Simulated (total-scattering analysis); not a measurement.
# Thermal motion in rock-salt BaO

512 atoms of rock-salt BaO were heated step by step at zero pressure. The method: classical molecular dynamics, Morse and Coulomb pair potential with partial charges (Pedone, Malavasi, Menziani, Cormack and Segre, J. Phys. Chem. B 110, 11780 (2006)). On the left stands the X-ray G(r) at four temperatures, each an average over 5.2 ps, on the right the mean square displacement along one direction. The run at 2020 K is left out, neither a sound crystal nor a full liquid.

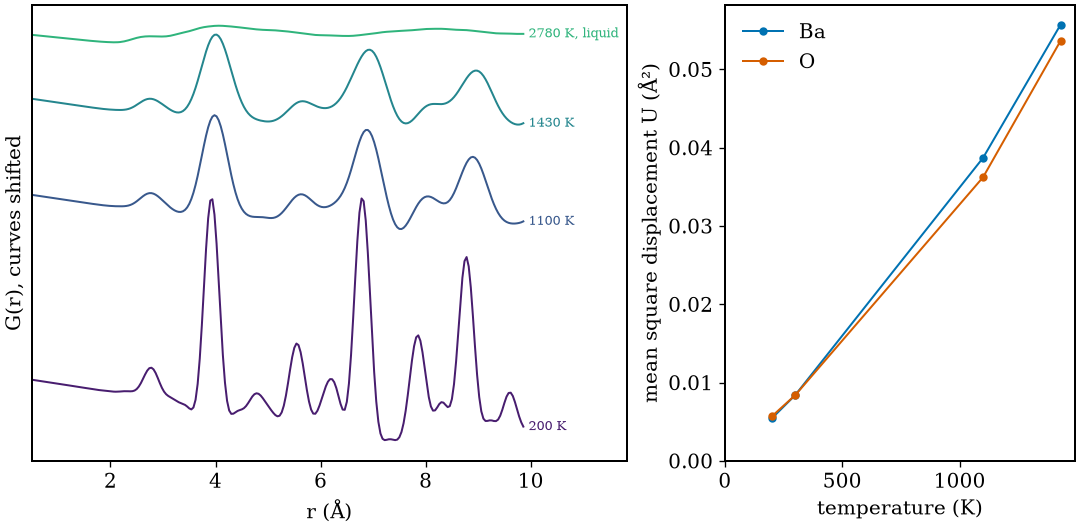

The peaks of G(r) are the distances between atoms; small ripples between them can come from the limited range of Q. Heating makes them wider and lower, since every atom swings further: U of Ba grows from 0.0054 Å² at 200 K to 0.056 Å² at 1430 K. Over that range T rises 7.2-fold and U between 9.4-fold (O) and 10.3-fold (Ba), more than in proportion, since the vibrations aren't quite harmonic. The motion is classical, so U goes to zero with the temperature; real atoms keep their zero-point motion. The crystal still holds at 1430 K, and the run at 2780 K is liquid. The melting point can't be read off from that: a small perfect crystal without a surface overheats, so it may even lie below 1430 K.

Unless a measurement is named, the values are calculated.

Run time: 2 min on 1 thread of Intel Xeon 6975P-C (Granite Rapids), shared host (LAMMPS, dynamics of 58060 steps in all, BaO, 512 atoms).
